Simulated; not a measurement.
# How the lattice of Al₂O₃ takes up heat

Corundum (Al₂O₃) in the trigonal space group R3̄c, with a = 4.758 Å and c = 12.992 Å. The phonons behind the curve were computed with r²SCAN from the forces in 2 × 2 × 2 supercells with displaced atoms, at the computed lattice constants.

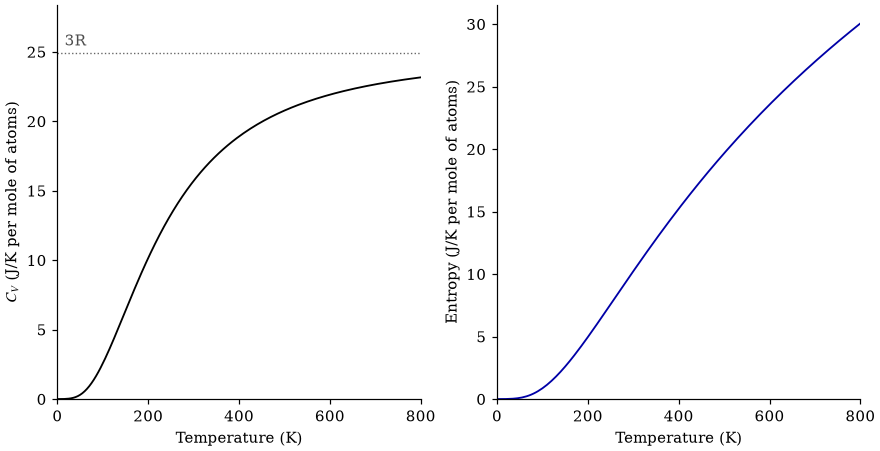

At 300 K the heat capacity is 15.7 J/K per mole of atoms, 63 % of the classical 3R = 24.9. It passes half of the classical value at 236 K. The highest phonon frequency is 907 cm⁻¹, which corresponds to 1305 K: far below that temperature the stiffest modes are hardly excited. The vibrational entropy at 300 K is 10.2 J/K per mole of atoms. The calculation is harmonic and at constant volume, so a measured heat capacity at constant pressure lies somewhat higher at high temperature.

Run time: 22 min on 1 × NVIDIA GB200 (shared by up to 2 runs) with 18 threads of Arm Neoverse V2, shared host (finite-displacement phonons and thermal conductivity, r2SCAN, Al2O3, 10 atoms in the unit cell, k-mesh 6×6×6, cutoff 500 eV, supercell 2×2×2, third-order supercell 2×2×2, dense mesh 13×13×13).
